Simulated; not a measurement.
# AlN (F-43m): V_Al, q = −3, part 2 of 2

One charge state (−3) of a vacancy in AlN (F-43m), run in a cell of 54 host atoms with 1 Al taken out.

Plane-wave PAW DFT, r2SCAN; relaxation and single points of a defect supercell at fixed charge in a uniform background.

So far: Set-up; Relaxing the atoms, r2SCAN.

## (2) Relaxing the atoms, r2SCAN (continued)

Level of this step: plane-wave PAW DFT, r2SCAN; relaxation of all atoms of a defect supercell at fixed charge in a uniform background; PAW set soft_1.

The steps of the relaxation:

| step | energy less that of the first step (eV) | largest force component (eV/Å) |
| --- | --- | --- |
| 1 | 0.0000 | 3.1462 |
| 2 | -2.9481 | 1.5787 |
| 3 | -3.6914 | 0.3168 |
| 4 | -3.8071 | 0.0394 |
| 5 | -3.8062 | 0.0399 |
| 6 | -3.8078 | 0.0053 |

Relaxation step 5 was tried and not accepted.

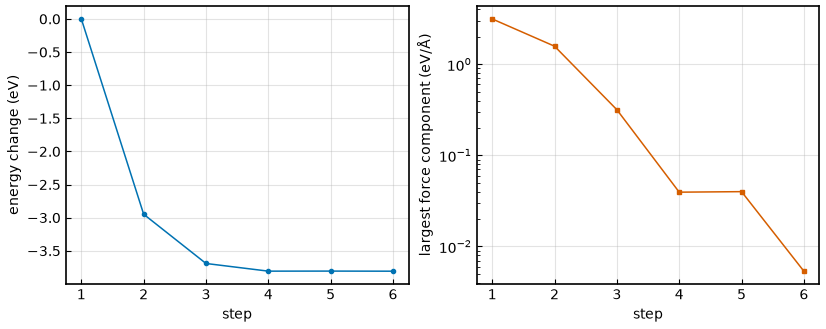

Energy and largest force along the relaxation.

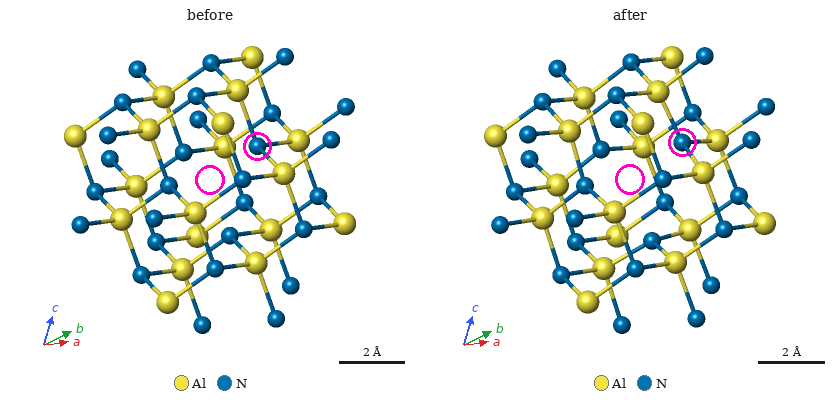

Before and after: the atoms that start within 5 Å of the centre. N35, which moves most, is ringed if it is among them. A ring with no atom in it marks the empty centre.

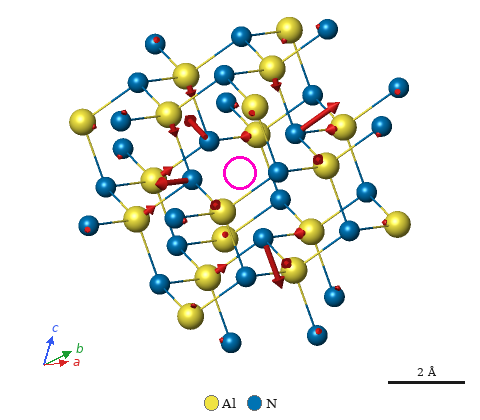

Displacements in the relaxation from the typed sites near the centre, exaggerated, the mean shift taken out; the longest in the cell stands for 0.19 Å. A ring marks the centre wherever it is empty.

The atoms that moved most (Å, from the sites as typed, ahead of the random displacement, the mean shift of all atoms taken out):

| atom | dx | dy | dz | length |
| --- | --- | --- | --- | --- |
| N35 | 0.108 | 0.107 | 0.107 | 0.186 |
| N18 | 0.106 | -0.104 | -0.104 | 0.181 |
| N30 | -0.104 | 0.106 | -0.103 | 0.181 |
| N34 | -0.103 | -0.104 | 0.106 | 0.180 |
| Al52 | 0.027 | -0.034 | -0.034 | 0.055 |
| Al23 | -0.033 | 0.027 | -0.033 | 0.055 |
| Al5 | -0.033 | 0.030 | -0.032 | 0.054 |
| Al25 | -0.032 | -0.033 | 0.030 | 0.054 |

The largest force component ends at 0.0053 eV/Å, within the tolerance of 0.02 eV/Å. The energy fell by 3.81 eV, counted from the randomly displaced start.

The atoms nearest to the centre after the run:

| atom | distance (Å) |
| --- | --- |
| N34 | 2.071 |
| N35 | 2.075 |
| N18 | 2.075 |
| N30 | 2.075 |
| Al52 | 3.039 |
| Al23 | 3.039 |
| Al31 | 3.041 |
| Al21 | 3.043 |
| Al50 | 3.044 |
| Al5 | 3.045 |
| Al46 | 3.046 |
| Al13 | 3.048 |
| Al25 | 3.048 |
| Al33 | 3.048 |
| Al29 | 3.050 |
| Al17 | 3.050 |

## (3) Single point

Defect states can disperse in a cell of this size, so the energy is taken again at a 2×2×2 shifted mesh, on the relaxed structure. This run also reports how far each state near the gap is spread.

The sampling is now a 2×2×2 shifted mesh.

The input, qm3.point/input.yaml:

```yaml
crystal:
  checkpoint: "../qm3.relax.run"
  host: checkpoint
total_charge: -3
basis:
  ecutwfc: 500
  xc_grid: 2
hamiltonian:
  xc: r2scan
  pseudopotentials: { kind: paw, paw: { folder: soft_1 } }
kpoints:
  mp_grid: { grid: [2, 2, 2], shift: [0.5, 0.5, 0.5] }
scf:
  occupations: { method: fermi_dirac, width: 0.01 }
  max_iter: 100
output:
  forces: true
  eigenvalues: true
  charged_corrections:
    epsilon: 4.64
    static_epsilon: 8.51
    defect_position: [0.333333, 0.666667, 0.666667]
  eigenstates: { localisation: true }
  populations: true
checkpoint:
  read: "../qm3.relax.run"
  write: "../qm3.point.run"
  compress: false
  write_wavefunctions: false
  write_every: 100000
```

Command:

```
> dft run input.yaml --threads 4 --pin off --max-ram 7536MiB --backend cpu --events-out ev --progress --plain --runs-dir out
```

Numbers of over 12 decimals in the logs are rounded to 6 here.

Output:

```text
[...]
Warning: at least one further symmetry operation maps every atom of the structure, as the run holds it, onto an atom to within 3.23e-5 (fractional), and is not used: no operation is sought that the atoms, as the run holds them, miss by more than 2.00e-5, [...]
crystal.checkpoint: the structure is that of <dir>, a `relax` run, at its step 6: its result, under r2scan at a charge of -3 e; 53 atoms read, 0 with a starting moment; crystal.structure_sha256 for this input is
[...]
Crystal: 53 atoms, lattice volume = 563.102 Å³
Basis set: ecut = 500 eV, 14331 PW (Γ), exchange–correlation on 144×144×144 points (8 copies of the dense FFT grid, shifted against one another)
Bands: 161, of which v1, the nominal top of the filled ones, is band 108 counted from 1 (107 counted from 0)
Symmetry: 1 space group operations
[...]
k-points: 4 of 8 (time reversal used)
[...]
Stability of the state it starts from, as read at its close in the unpolarized treatment: not read negative (Ritz values of 1 − χ₀K, real part plus size of imaginary part, from 0.97 to 1.3, by its mixing steps under no symmetry)
[...]
SCF iter   7: F=-24494.309938 eV  HF=-24494.309938 eV  |F-HF|=1.42e-10  |Δ(HF+E_count)|=   1.77e-9  Δρ=1.32e-6  dr2=1.19e-8  dr2_τ=9.24e-10  ethr=4.63e-11  ⟨swp⟩=16.2  Hψ=3726  notcnv=0
SCF 1 converged in 7 iterations: F = -24494.309938 eV  dr2 = 1.19e-8
[...]
SCF converged after 7 iterations
Free energy (F): -24494.309938 eV
[...]
Internal energy: -24494.309938 eV  (E = F + TS)
E sigma→0 (E₀):  -24494.309938 eV
Fermi energy:    9.407128 eV
[...]
--- Forces (eV/Å), atoms counted from 1 ---
  atom   1  Al     0.03875041     0.04612068     0.04561495
  atom   2  N     -0.04875264    -0.03524749    -0.03568418
  [... 2 atoms left out ...]
  atom   5  Al     0.04047854     0.02392342     0.06465410
  [... 12 atoms left out ...]
  atom  18  N     -0.12363234     0.05766523     0.05826006
  [... 2 atoms left out ...]
  atom  21  Al     0.06427610     0.02468063     0.03997514
  [... 1 atom left out ...]
  atom  23  Al     0.04033571     0.00792593     0.03951679
  [... 6 atoms left out ...]
  atom  30  N      0.05826168    -0.12415321     0.05734296
  atom  31  Al     0.03949298     0.03943320     0.00790011
  [... 2 atoms left out ...]
  atom  34  N      0.05728322     0.05764057    -0.12421770
  atom  35  N     -0.11845295    -0.11827566    -0.11793344
  [... 14 atoms left out ...]
  atom  50  Al     0.02497761     0.06462834     0.04086853
  [... 1 atom left out ...]
  atom  52  Al     0.00720668     0.04050781     0.04072421
  [... 1 atom left out ...]
  max |Σ_I F_I| component: 1.27e-2 eV/Å
--- Charged-cell corrections in eV (Makov–Payne, q = -3.000 e, ε = 4.640 of the electrons, 8.510 with the ions) ---
[...]
E_corr1          = +4.884539  (monopole, q²α_M/2εL)
  F Makov-Payne    = n/a  (the rows are of the electrons' constant alone; dft place-levels tells what screens the charge)
[...]
--- Band table (eV) ---
[...]
[... further k-points left out ...]
--- Löwdin populations: 53 sites ---
  site symbol       q [e]
     0     Al      1.9204
     1      N      6.0660
  [... 2 atoms left out ...]
     4     Al      1.9239
  [... 12 atoms left out ...]
    17      N      6.1142
  [... 2 atoms left out ...]
    20     Al      1.9239
  [... 1 atom left out ...]
    22     Al      1.9228
  [... 6 atoms left out ...]
    29      N      6.1142
    30     Al      1.9228
  [... 2 atoms left out ...]
    33      N      6.1142
    34      N      6.1158
  [... 14 atoms left out ...]
    49     Al      1.9239
  [... 1 atom left out ...]
    51     Al      1.9228
  [... 1 atom left out ...]
  spilling = 0.008691 (of n_electrons = 216.000000)
```

The job ended after 39 s (4 threads of Arm Neoverse V2, shared host; peak memory 2.4 GiB).

In the SCF lines HF is the Harris–Foulkes energy and dr2 the Hartree energy of the density residual, in eV; the loop may stop once dr2 is under the threshold and the program's other checks hold. Hψ counts applications of the Hamiltonian.

Under r2SCAN at a 2×2×2 shifted mesh the largest force component on this structure is 0.12 eV/Å, so it isn't at rest in these settings.

From eigenstates.tsv, first k-point; energies on the run's zero. The participation number counts the atoms that a state is spread over, of 53; bands count from 0.

| spin | band | energy (eV) | occupation | participation | largest share on | share |
| --- | --- | --- | --- | --- | --- | --- |
| both | 102 | 6.272 | 2.00 | 7.8 | N18 | 0.18 |
| both | 103 | 6.279 | 2.00 | 13.3 | N35 | 0.22 |
| both | 104 | 6.279 | 2.00 | 13.3 | N35 | 0.22 |
| both | 105 | 7.818 | 2.00 | 3.0 | N35 | 0.56 |
| both | 106 | 8.065 | 2.00 | 3.8 | N18 | 0.46 |
| both | 107 | 8.065 | 2.00 | 3.8 | N34 | 0.42 |
| both | 108 | 11.400 | 0.00 | 45.2 | Al36 | 0.04 |
| both | 109 | 11.502 | 0.00 | 46.5 | Al42 | 0.03 |
| both | 110 | 11.502 | 0.00 | 46.5 | Al1 | 0.03 |
| both | 111 | 11.669 | 0.00 | 49.1 | N2 | 0.03 |
| both | 112 | 12.226 | 0.00 | 42.3 | Al19 | 0.04 |

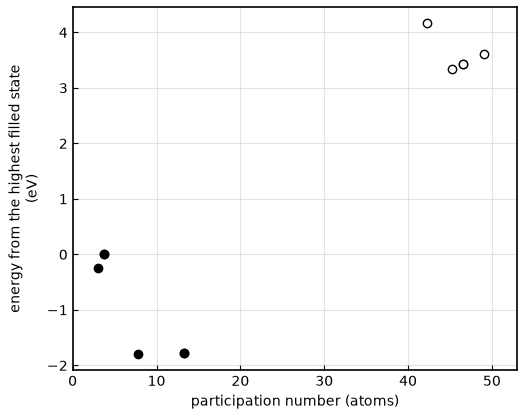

States next to the filling edge at the first k-point: energy against spread. Filled marks are occupied, open marks empty.

Under r2SCAN at the first k-point of a 2×2×2 shifted mesh, the highest filled state is spread over 4 of 53 atoms, and the lowest empty one, 3.34 eV above it, is spread over 45 of 53 atoms.

Löwdin populations of the atoms near the centre, and their excess over far atoms of the same element, which can also hold differences between inequivalent host sites (the log counts sites from 0):

| atom | distance from the centre (Å) | electrons | excess |
| --- | --- | --- | --- |
| N34 | 2.07 | 6.114 | 0.041 |
| N35 | 2.07 | 6.116 | 0.043 |
| N18 | 2.07 | 6.114 | 0.041 |
| N30 | 2.08 | 6.114 | 0.041 |
| Al52 | 3.04 | 1.923 | 0.001 |
| Al23 | 3.04 | 1.923 | 0.001 |
| Al31 | 3.04 | 1.923 | 0.001 |
| Al21 | 3.04 | 1.924 | 0.002 |

From the caveats of place-levels on the r2SCAN run of this state at a 2×2×2 shifted mesh, each cut to its opening words:

- charge −3: it parts from the run that its charge is read beside by 3 carriers, of which the mean alone is read, by its potential at epsilon 4.64, taken for that of held [...]
- charge −3: its alignment with the host at atomic sites is doubtful: the mean over the far sites moves by +0.4327 eV from their farther parts to their nearer, more than [...]

## (4) Outcome

| Property | Result |
| --- | --- |
| charge | −3 |
| total moment | none, the run has no spin polarisation |
| energy gained in the first finished relaxation of this state as set up | 3.81 eV, from the randomly displaced start |
| largest displacement from the ideal sites | 0.19 Å |
| atoms nearest to the centre | N 2.07, N 2.07, N 2.07, N 2.08, Al 3.04, Al 3.04, Al 3.04, Al 3.04, Al 3.04, Al 3.05, Al 3.05, Al 3.05, Al 3.05, Al 3.05 Å |
| correction by place-levels, image charge and alignment (r2SCAN) | 3.50 eV |
| highest filled state at the first k-point | spread over 4 of 53 atoms |
| lowest empty state at the first k-point | 3.34 eV above it, spread over 45 of 53 atoms |

At charge −3 the cell relaxes by 3.81 eV from its start (a figure that depends in part on that start) in its first finished relaxation; after the last one (r2SCAN) atoms stand up to 0.19 Å from the ideal sites; at the first k-point the highest filled state is spread over 4 of 53 atoms and the lowest empty one lies 3.34 eV above it. place-levels (r2SCAN) holds charge −3 at 0 μB, and puts (−2/−3) at 3.01 eV above the valence top, with a gap of 3.92 eV. The energy fell by 3.808 eV from the randomly displaced start; against the sites as typed, N35 ends farthest off, by 0.19 Å, once the mean shift is taken out. Against a neutral run at the same places, place-levels reads the difference in charge as narrow (1.23 Å where it is widest against the cell, wide from 1.31 Å); the carrier so read can be that of either run. Limits: r2SCAN makes the gap too small and tends to spread out bound carriers; force components of up to 0.12 eV/Å remain in a run at the final settings.

[Logs are printed without paths, hosts, clocks, repeated set-up lines and the standing remarks that a program may print on its own settings, such as how far it seeks lower states.]

[Hosts, paths, dates, database ids (printed as entryN), source tags and the programs' standing remarks are cut or masked in the printed files.]

[A defect's name tells the site on which it was built; relaxed atoms can leave that site.]

[For some hosts the program warned that the k-mesh of the response run may be too coarse for force constants and the static dielectric constant; such warnings are not shown here.]
